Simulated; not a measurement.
# YAs: phonon dispersion

YAs (space group Fm3̄m, No. 225), a = 5.748 Å. The plot shows phonons computed with PBEsol from force constants that density-functional perturbation theory gave on 3 × 3 × 3 wavevectors (a plane-wave cutoff of 420 eV and 12 × 12 × 12 k-points), at the computed lattice constants. The density of states is smoothed a little.

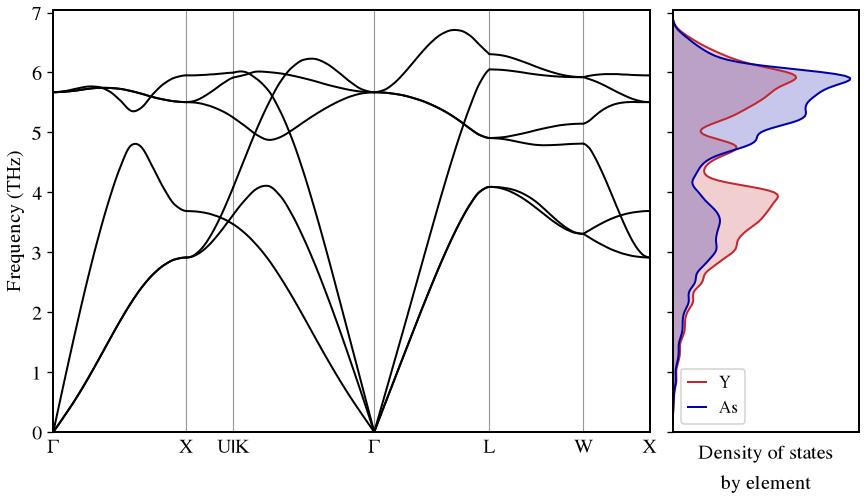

With two atoms in the primitive cell there are six branches, three of them acoustic. Half of the modes lie below 4.98 THz, and the density of states is highest near 5.91 THz. The slopes of the acoustic branches next to Γ give speeds of sound towards X of 1.8 km/s for the two transverse waves and 5.9 km/s for the longitudinal one.

| point | frequencies (THz) |
| --- | --- |
| Γ | 0.00 (3×), 5.67 (3×) |
| X | 2.91 (2×), 3.69, 5.50 (2×), 5.95 |
| U, K | 3.47, 3.62, 4.08, 5.25, 5.91, 6.00 |
| L | 4.09 (2×), 4.90 (2×), 6.05, 6.30 |
| W | 3.31 (2×), 4.81, 5.14, 5.92 (2×) |

Run time: 98 s on 2 threads of AMD EPYC 9R45 (Zen 5), shared host (DFPT phonons, PBEsol, YAs, 2 atoms, k-mesh 12×12×12, cutoff 420 eV, q-mesh 3×3×3).
